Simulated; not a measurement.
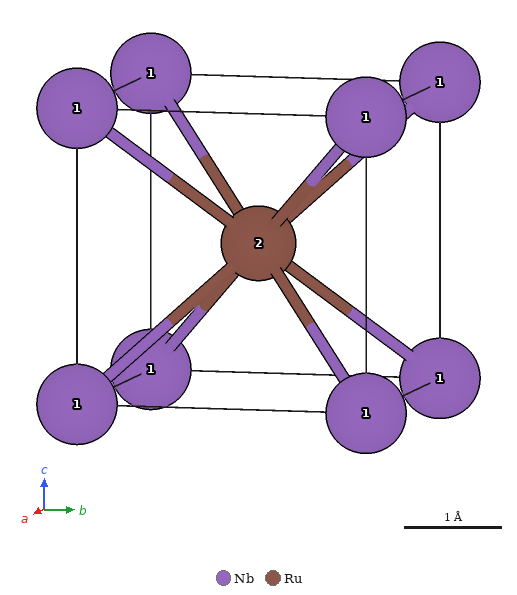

Figure 1. The structure as given in the input (ball-and-stick view of the cell of the calculation, seen slightly off an axis; atoms are numbered from 1 in the order of the input). Near neighbours in the crystal (not all of them lie inside the picture): Nb has 8 Ru at 2.67 Å; Ru has 8 Nb at 2.67 Å.

# NbRu: elastic-constant calculation

- system: NbRu (Pm-3m, 2 atoms in the cell)
- method: DFT, PBEsol, PAW with the program's default frozen-core files, scalar-relativistic; elastic constants from stresses of strained cells, no spin polarisation

The structure derives from an entry of the Crystallography Open Database. It belongs to a series of runs on one base structure; here: under 15 GPa. Figures and captions count atoms from 1; the log counts them from 0 in places.

## Log
```
Engine: dft, x86_64-unknown-linux-gnu
Pseudopotentials: kind: paw
Pseudopotential: Nb, paw, valence charge 13, recommended cutoff 420 eV (normal), Nb.paw
Pseudopotential: Ru, paw, valence charge 16, recommended cutoff 420 eV (normal), Ru.paw
Functional definition: PBEsol
  exchange = pbesol_x
  correlation = pbesol_c
Crystal: 2 atoms, lattice volume = 29.377 Å³
Basis set: ecut = 420 eV, 587 PW (Γ), exchange–correlation on 48×48×48 points (8 copies of the dense FFT grid, shifted against one another)
Bands: 19, of which v1, the nominal top of the filled ones, is band 15 counted from 1 (14 counted from 0)
Symmetry: 48 space group operations
Space group: Pm-3m (ITA 221), of the structure as read, at distance tolerance 3.1e-5 Å
k-points: 165 of 4096
Non-local potential: Nb, projectors of the file, l = 0: 3, l = 1: 2, l = 2: 2, l = 3: 1
Non-local potential: Ru, projectors of the file, l = 0: 3, l = 1: 2, l = 2: 2, l = 3: 1
PAW form: soft (Blöchl's): semilocal exchange-correlation on the pseudo side does not see the compensation charge
PAW frozen core: Nb, regenerated for the run's functional, and the local potential with it (the file was generated under x = pbe(κ = 0.804, μ = 0.2195149727645171), c = pbe(β = 0.06672455060314922))
PAW frozen core: Ru, regenerated for the run's functional, and the local potential with it (the file was generated under x = pbe(κ = 0.804, μ = 0.2195149727645171), c = pbe(β = 0.06672455060314922))
PAW one-centre angular grid: Nb, 590 points (default); XC on 64 Gauss nodes
PAW one-centre angular grid: Ru, 590 points (default); XC on 64 Gauss nodes
Initial density: superposition of atomic densities (neutral atoms: chi_scale 0, normalization atom), corrected by the library's trained network
Initial wavefunctions: pseudopotential atomic-orbital guess
Functional: x = pbesol(κ = 0.804, μ = 0.12345679012345678), c = pbesol(β = 0.046)
SCF iter   1: F=—  HF=-10312.233750 eV  |F-HF|=—  |Δ(HF+E_count)|=         —  Δρ=1.13e-2  dr2=4.41e-2  ethr=1.77e-3  ⟨swp⟩=5.0  Hψ=12986  notcnv=0
preconditioner: auto → none  [metal: Δε(μ)=0.001 eV  Ē_g=5.545 eV  σ=0.100 eV  W_gap=0.00  n_scr=6 (ndim 8)  ℏωp=24.7 eV  f_vac=0.000  D(μ)=2.72/eV (n_scr^D=32)  sad-step TF]
SCF iter   2: F=—  HF=-10312.229374 eV  |F-HF|=—  |Δ(HF+E_count)|=   4.38e-3  Δρ=6.32e-3  dr2=1.60e-2  ethr=1.52e-4  ⟨swp⟩=1.0  Hψ=4462  notcnv=0
SCF iter   3: F=—  HF=-10312.227220 eV  |F-HF|=—  |Δ(HF+E_count)|=   2.15e-3  Δρ=8.69e-4  dr2=2.27e-4  ethr=5.52e-5  ⟨swp⟩=1.3  Hψ=3652  notcnv=0
SCF iter   4: F=—  HF=-10312.227196 eV  |F-HF|=—  |Δ(HF+E_count)|=   2.44e-5  Δρ=1.86e-4  dr2=6.29e-6  ethr=7.83e-7  ⟨swp⟩=2.0  Hψ=5043  notcnv=0
SCF iter   5: F=—  HF=-10312.227197 eV  |F-HF|=—  |Δ(HF+E_count)|=   1.34e-6  Δρ=1.31e-5  dr2=2.17e-8  ethr=2.17e-8  ⟨swp⟩=2.8  Hψ=5895  notcnv=0
SCF iter   6: F=—  HF=-10312.227196 eV  |F-HF|=—  |Δ(HF+E_count)|=   8.51e-7  Δρ=3.03e-6  dr2=3.50e-9  ethr=7.47e-11  ⟨swp⟩=2.1  Hψ=4904  notcnv=0
SCF iter   7: F=—  HF=-10312.227196 eV  |F-HF|=—  |Δ(HF+E_count)|=  3.58e-10  Δρ=4.83e-7  dr2=6.41e-11  ethr=1.21e-11  ⟨swp⟩=1.4  Hψ=3264  notcnv=0
SCF iter   8: F=—  HF=-10312.227196 eV  |F-HF|=—  |Δ(HF+E_count)|=  7.28e-12  Δρ=8.96e-8  dr2=2.86e-12  ethr=2.21e-13 (applied; sched 1.00e-12)  ⟨swp⟩=1.5  Hψ=3284  notcnv=0
SCF iter   9: F=-10312.227196 eV  HF=-10312.227196 eV  |F-HF|=0.00e0  |Δ(HF+E_count)|=    0.00e0  Δρ=4.91e-9  dr2=2.29e-15  ethr=1.00e-12  ⟨swp⟩=3.2  Hψ=12262  notcnv=0
SCF 1 converged in 9 iterations: F = -10312.227196 eV  dr2 = 2.29e-15
  greatest PAW one-centre occupation: 0.999 electrons in one spin orbital (limit 2), on the Ru atom at site 1 (counted from 0), in its partial waves of l = 0
Crystal: 2 atoms, lattice volume = 29.230 Å³
Symmetry: 16 space group operations
k-points: 405 of 4096
Initial density: handed on by an earlier stage of this run
Initial wavefunctions: those handed on with the density
iter 1 solved again at ethr=2.82e-6 eV; its pass at ethr=3.10e-3 eV (dr2=8.17e-4 eV) is discarded
SCF iter   1: F=—  HF=-10312.213009 eV  |F-HF|=—  |Δ(HF+E_count)|=         —  Δρ=1.42e-3  dr2=7.05e-4  ethr=2.82e-6  ⟨swp⟩=2.1  Hψ=39931  notcnv=0
preconditioner: auto → none  [metal: Δε(μ)=0.005 eV  Ē_g=5.564 eV  σ=0.100 eV  W_gap=0.01  n_scr=6 (ndim 8)  ℏωp=24.8 eV  f_vac=0.000  D(μ)=2.74/eV (n_scr^D=32)]
SCF iter   2: F=—  HF=-10312.212945 eV  |F-HF|=—  |Δ(HF+E_count)|=   6.40e-5  Δρ=5.57e-4  dr2=9.79e-5  ethr=2.43e-6  ⟨swp⟩=1.0  Hψ=7697  notcnv=0
SCF iter   3: F=—  HF=-10312.212937 eV  |F-HF|=—  |Δ(HF+E_count)|=   8.62e-6  Δρ=1.43e-4  dr2=6.40e-6  ethr=3.38e-7  ⟨swp⟩=1.0  Hψ=7698  notcnv=0
SCF iter   4: F=—  HF=-10312.212936 eV  |F-HF|=—  |Δ(HF+E_count)|=   9.65e-7  Δρ=3.18e-5  dr2=1.69e-7  ethr=2.21e-8  ⟨swp⟩=2.3  Hψ=11517  notcnv=0
SCF iter   5: F=—  HF=-10312.212935 eV  |F-HF|=—  |Δ(HF+E_count)|=   2.40e-7  Δρ=7.47e-6  dr2=4.71e-9  ethr=5.81e-10  ⟨swp⟩=2.0  Hψ=12515  notcnv=0
SCF iter   6: F=—  HF=-10312.212935 eV  |F-HF|=—  |Δ(HF+E_count)|=  5.60e-10  Δρ=8.90e-7  dr2=2.21e-10  ethr=1.62e-11  ⟨swp⟩=2.6  Hψ=13503  notcnv=0
SCF iter   7: F=—  HF=-10312.212935 eV  |F-HF|=—  |Δ(HF+E_count)|=  5.64e-11  Δρ=3.03e-7  dr2=2.82e-11  ethr=7.63e-13 (applied; sched 1.00e-12)  ⟨swp⟩=2.4  Hψ=12036  notcnv=0
SCF iter   8: F=—  HF=-10312.212935 eV  |F-HF|=—  |Δ(HF+E_count)|=    0.00e0  Δρ=4.17e-8  dr2=3.88e-13  ethr=9.74e-14 (applied; sched 1.00e-12)  ⟨swp⟩=1.7  Hψ=9726  notcnv=0
SCF iter   9: F=-10312.212935 eV  HF=-10312.212935 eV  |F-HF|=3.64e-12  |Δ(HF+E_count)|=    0.00e0  Δρ=7.96e-9  dr2=1.04e-14  ethr=1.00e-12  ⟨swp⟩=4.0  Hψ=27337  notcnv=0
SCF 2 converged in 9 iterations: F = -10312.212935 eV  dr2 = 1.04e-14
Crystal: 2 atoms, lattice volume = 29.524 Å³
iter 1 solved again at ethr=4.38e-9 eV; its pass at ethr=3.10e-3 eV (dr2=1.27e-6 eV) is discarded
SCF iter   1: F=—  HF=-10312.240427 eV  |F-HF|=—  |Δ(HF+E_count)|=         —  Δρ=8.52e-5  dr2=1.27e-6  ethr=4.38e-9  ⟨swp⟩=2.1  Hψ=37438  notcnv=0
preconditioner: auto → none  [metal: Δε(μ)=0.003 eV  Ē_g=5.501 eV  σ=0.100 eV  W_gap=0.01  n_scr=6 (ndim 8)  ℏωp=24.6 eV  f_vac=0.000  D(μ)=2.78/eV (n_scr^D=32)]
SCF iter   2: F=—  HF=-10312.240428 eV  |F-HF|=—  |Δ(HF+E_count)|=   1.55e-6  Δρ=2.43e-5  dr2=1.08e-7  ethr=4.37e-9  ⟨swp⟩=1.1  Hψ=7818  notcnv=0
SCF iter   3: F=—  HF=-10312.240428 eV  |F-HF|=—  |Δ(HF+E_count)|=   1.35e-9  Δρ=8.85e-6  dr2=1.54e-8  ethr=3.72e-10  ⟨swp⟩=1.1  Hψ=7777  notcnv=0
SCF iter   4: F=—  HF=-10312.240428 eV  |F-HF|=—  |Δ(HF+E_count)|=  7.09e-10  Δρ=1.67e-6  dr2=4.49e-10  ethr=5.30e-11  ⟨swp⟩=1.9  Hψ=9701  notcnv=0
SCF iter   5: F=—  HF=-10312.240428 eV  |F-HF|=—  |Δ(HF+E_count)|=  2.91e-11  Δρ=3.92e-7  dr2=1.91e-11  ethr=1.55e-12  ⟨swp⟩=2.3  Hψ=13030  notcnv=0
SCF iter   6: F=—  HF=-10312.240428 eV  |F-HF|=—  |Δ(HF+E_count)|=  3.64e-12  Δρ=7.64e-8  dr2=5.21e-13  ethr=6.60e-14 (applied; sched 1.00e-12)  ⟨swp⟩=1.2  Hψ=8294  notcnv=0
SCF iter   7: F=-10312.240428 eV  HF=-10312.240428 eV  |F-HF|=0.00e0  |Δ(HF+E_count)|=    0.00e0  Δρ=1.94e-8  dr2=3.41e-14  ethr=1.00e-12  ⟨swp⟩=4.0  Hψ=27555  notcnv=0
SCF 3 converged in 7 iterations: F = -10312.240428 eV  dr2 = 3.41e-14
Symmetry: 8 space group operations
k-points: 657 of 4096
iter 1 solved again at ethr=2.02e-7 eV; its pass at ethr=3.10e-3 eV (dr2=5.85e-5 eV) is discarded
SCF iter   1: F=—  HF=-10312.226969 eV  |F-HF|=—  |Δ(HF+E_count)|=         —  Δρ=5.77e-4  dr2=2.78e-5  ethr=2.02e-7  ⟨swp⟩=2.3  Hψ=64194  notcnv=0
preconditioner: auto → none  [metal: Δε(μ)=0.006 eV  Ē_g=5.533 eV  σ=0.100 eV  W_gap=0.02  n_scr=6 (ndim 8)  ℏωp=24.7 eV  f_vac=0.000  D(μ)=2.77/eV (n_scr^D=32)]
SCF iter   2: F=—  HF=-10312.226966 eV  |F-HF|=—  |Δ(HF+E_count)|=   3.08e-6  Δρ=2.49e-4  dr2=5.25e-6  ethr=9.58e-8  ⟨swp⟩=1.0  Hψ=12483  notcnv=0
SCF iter   3: F=—  HF=-10312.226965 eV  |F-HF|=—  |Δ(HF+E_count)|=   1.16e-6  Δρ=1.72e-5  dr2=2.58e-8  ethr=1.81e-8  ⟨swp⟩=1.0  Hψ=12486  notcnv=0
SCF iter   4: F=—  HF=-10312.226965 eV  |F-HF|=—  |Δ(HF+E_count)|=   3.15e-7  Δρ=1.79e-6  dr2=3.91e-10  ethr=8.90e-11  ⟨swp⟩=2.0  Hψ=21749  notcnv=0
SCF iter   5: F=—  HF=-10312.226965 eV  |F-HF|=—  |Δ(HF+E_count)|=  3.27e-11  Δρ=4.60e-7  dr2=1.94e-11  ethr=1.35e-12  ⟨swp⟩=2.6  Hψ=23385  notcnv=0
SCF iter   6: F=—  HF=-10312.226965 eV  |F-HF|=—  |Δ(HF+E_count)|=  1.82e-12  Δρ=1.37e-7  dr2=1.20e-12  ethr=6.68e-14 (applied; sched 1.00e-12)  ⟨swp⟩=2.7  Hψ=22258  notcnv=0
SCF iter   7: F=-10312.226965 eV  HF=-10312.226965 eV  |F-HF|=1.82e-12  |Δ(HF+E_count)|=  1.82e-12  Δρ=2.26e-8  dr2=7.39e-14  ethr=1.00e-12  ⟨swp⟩=4.0  Hψ=44705  notcnv=0
SCF 4 converged in 7 iterations: F = -10312.226965 eV  dr2 = 7.39e-14
iter 1 solved again at ethr=5.48e-10 eV; its pass at ethr=3.10e-3 eV (dr2=1.59e-7 eV) is discarded
SCF iter   1: F=—  HF=-10312.226964 eV  |F-HF|=—  |Δ(HF+E_count)|=         —  Δρ=2.73e-5  dr2=1.56e-7  ethr=5.48e-10  ⟨swp⟩=2.3  Hψ=62371  notcnv=0
SCF iter   2: F=—  HF=-10312.226965 eV  |F-HF|=—  |Δ(HF+E_count)|=   1.85e-6  Δρ=1.01e-5  dr2=1.25e-8  ethr=5.38e-10  ⟨swp⟩=1.3  Hψ=13778  notcnv=0
SCF iter   3: F=—  HF=-10312.226965 eV  |F-HF|=—  |Δ(HF+E_count)|=   1.25e-9  Δρ=3.06e-6  dr2=1.26e-9  ethr=4.31e-11  ⟨swp⟩=1.1  Hψ=12576  notcnv=0
SCF iter   4: F=—  HF=-10312.226965 eV  |F-HF|=—  |Δ(HF+E_count)|=  1.69e-10  Δρ=5.69e-7  dr2=2.78e-11  ethr=4.34e-12  ⟨swp⟩=2.4  Hψ=19962  notcnv=0
SCF iter   5: F=—  HF=-10312.226965 eV  |F-HF|=—  |Δ(HF+E_count)|=  7.28e-12  Δρ=1.21e-7  dr2=1.58e-12  ethr=9.60e-14 (applied; sched 1.00e-12)  ⟨swp⟩=2.3  Hψ=19958  notcnv=0
SCF iter   6: F=—  HF=-10312.226965 eV  |F-HF|=—  |Δ(HF+E_count)|=  3.64e-12  Δρ=2.48e-8  dr2=1.16e-13  ethr=1.00e-12  ⟨swp⟩=4.0  Hψ=44670  notcnv=0
SCF iter   7: F=-10312.226965 eV  HF=-10312.226965 eV  |F-HF|=0.00e0  |Δ(HF+E_count)|=  3.64e-12  Δρ=2.88e-9  dr2=1.39e-15  ethr=1.00e-12  ⟨swp⟩=3.7  Hψ=35860  notcnv=0
SCF 5 converged in 7 iterations: F = -10312.226965 eV  dr2 = 1.39e-15
SCF converged after 9 iterations
Free energy (F): -10312.227196 eV
Harris-Foulkes:  -10312.227196 eV  (|F-HF|=0.00e0)
Internal energy: -10312.137645 eV  (E = F + TS)
E sigma→0 (E₀):  -10312.182421 eV
Entropy (-TS):   -0.089551 eV (-44.776 meV/atom)
Fermi energy:    22.732614 eV
--- Per-component energies (eV) ---
  E_band       = -92.067152
  E_kinetic    = 916.180756
  E_local      = -1949.736759  (includes V_loc(G=0)·N_el)
  E_nonlocal   = 466.411945
  E_hartree    = 630.991124
  E_xc         = -366.498457
  E_vxc        = -454.523855  (∫ρ·V_xc dr)
  E_paw        = -6417.797502  (= ΣΔE_a)
  E_vpaw       = -332.381308  (= ΣTr[D̂ρ^β])
  E_aug_tail   = -0.000179  (compensation charges beyond the density's cutoff)
  E_ewald      = -3592.130578
  E_core_change = 0.442005  (= ΣΔE_core)
  E_smearing   = -0.089551  (= −TS)
  E_closure    = 0.000000  (closes the sum)
  Σ components = -10312.227196   (vs F -10312.227196, Δ=0.00e0)
--- Forces (eV/Å), atoms counted from 1 ---
  atom   1  Nb    -0.00000000     0.00000000     0.00000000
  atom   2  Ru     0.00000000    -0.00000000     0.00000000
  max |Σ_I F_I| component: 7.77e-29 eV/Å
--- Stress (GPa, compression-positive) ---
       14.982443      -0.000000       0.000000
        0.000000      14.982443       0.000000
        0.000000       0.000000      14.982443
  P = ⅓ Tr σ = 14.9824 GPa (149.824 kbar)
--- Band table (eV; the first three rows and the last of 165) ---
  k-point 0: bands = ["-50.4208", "-32.6086", "-20.4293", "-20.4293", "-20.4293", "-8.4961", "-8.4961", "-8.4961", "14.7917", "16.3127", "16.3127", "20.1921", "20.1921", "20.1921", "23.6585", "23.6585", "26.6090", "26.6090", "26.6090"]
  k-point 1: bands = ["-50.4203", "-32.6073", "-20.4338", "-20.4284", "-20.4284", "-8.5180", "-8.4961", "-8.4961", "14.8844", "16.3581", "16.3925", "20.1851", "20.1851", "20.2233", "23.5462", "23.6994", "26.3316", "26.3316", "26.5416"]
  k-point 2: bands = ["-50.4191", "-32.6037", "-20.4466", "-20.4260", "-20.4260", "-8.5799", "-8.4959", "-8.4959", "15.1556", "16.4935", "16.6231", "20.1685", "20.1685", "20.3152", "23.2255", "23.8168", "25.6770", "25.6770", "26.3483"]
  k-point 164: bands = ["-50.3883", "-32.4757", "-20.5401", "-20.5401", "-20.5401", "-8.9421", "-8.9421", "-8.9421", "19.0367", "19.0367", "19.0367", "19.5653", "19.5653", "19.5653", "22.5860", "22.5860", "26.5504", "26.5504", "30.3854"]
--- Elastic constants: 2 strain directions × 2 members + reference (group order 48) ---
  dense FFT box of the reference and of every strained cell: 24×24×24
  strains applied: 11, 23; error gains: componentwise 1.00 (the most a stress slope's error grows in a printed constant), spectral 1.73 (1 for all six strains in a standard setting)
  C = ∂σ_k/∂η_j (tension-positive GPa; Voigt order 11 22 33 23 13 12):
       225.278    358.784    358.784     -0.000     -0.000     -0.000
       358.784    225.278    358.784     -0.000     -0.000     -0.000
       358.784    358.784    225.278     -0.000     -0.000     -0.000
        -0.000     -0.000     -0.000     93.618      0.000      0.000
        -0.000     -0.000      0.000      0.000     93.618      0.000
        -0.000      0.000      0.000      0.000      0.000     93.618
  reference stress σ⁰ (GPa):    -14.982    -14.982    -14.982     -0.000     -0.000      0.000
  C* (energy form; C + prestress term) asymmetry max|C*_kj − C*_jk| = 5.684e-14 GPa — a small one proves nothing (zero by symmetry where the batch's group is 432, −43m or m−3m); a large one is finite-difference/SCF noise where every solve meets its electron count
  moduli (Voigt/Reuss/Hill, GPa): K = 314.28/314.28/314.28   G = 29.47/2399.24/1214.35   E = 1592.27   ν = -0.344
  mechanically stable: NO (min eigenvalue of sym C = -133.51 GPa)
  strain η (Voigt 11):  stress-route row diagonal C_11 = 225.28 GPa, energy-path curvature d²(F+E_count+ΔE)/dδ²/Ω₀ = 224.77 GPa
         δ    σ_11 (GPa)             F (eV)   n_scf  n_hpsi   n_pw
    -5.000e-3     -16.1462      -10312.2129353       9  146916    587   relax 0 steps, max|allowed force component| 2.34e-28 eV/Å
     5.000e-3     -13.8935      -10312.2404281       7  116597    595   relax 0 steps, max|allowed force component| 9.86e-30 eV/Å
  strain η (Voigt 23):  stress-route row diagonal C_44 = 93.62 GPa, energy-path curvature d²(F+E_count+ΔE)/dδ²/Ω₀ = 101.13 GPa
         δ    σ_23 (GPa)             F (eV)   n_scf  n_hpsi   n_pw
    -5.000e-3      -0.4681      -10312.2269654       7  209322    589   relax 0 steps, max|allowed force component| 6.71e-30 eV/Å
     5.000e-3       0.4681      -10312.2269654       7  217267    589   relax 0 steps, max|allowed force component| 1.34e-29 eV/Å
```

The run was set up as follows.

## Input file
```yaml
crystal:
  lattice:
    - [3.08558271405, 0.0, 0.0]
    - [0.0, 3.08558271405, 0.0]
    - [0.0, 0.0, 3.08558271405]
  atoms:
    - { symbol: Nb, position: [0.0, 0.0, 0.0] }
    - { symbol: Ru, position: [0.5, 0.5, 0.5] }
kpoints:
  mp_grid: { grid: [16, 16, 16] }
scf:
  occupations: { method: fermi_dirac, width: 0.1 }
hamiltonian:
  xc: pbesol
  pseudopotentials: { kind: paw }
elastic:
  mode: relaxed_ion
  stencil: two_point
  amplitude: 0.005
```

Run as:
```bash
dft run input.yaml --threads 1 --pin off --max-ram 3072MiB --backend cpu --events-out ev --progress --plain --runs-dir out
```

## Results in brief

- outcome: converged
- space group (tolerance 0.01 Å): Pm-3m (221)
- electrons treated: 29
- free energy: −10312.2272 eV
- Fermi energy: 22.733 eV
- pressure: 14.98 GPa
- largest force (length of the vector): under 0.001 eV/Å
- hardware: 1 thread of Intel Xeon (Sapphire Rapids), 64 GiB of memory available, shared host
- wall time: 54 s
- peak memory: 0.64 GiB

## Remarks

The cell is under a pressure of 15.0 GPa at this level, so it is not at its equilibrium volume.
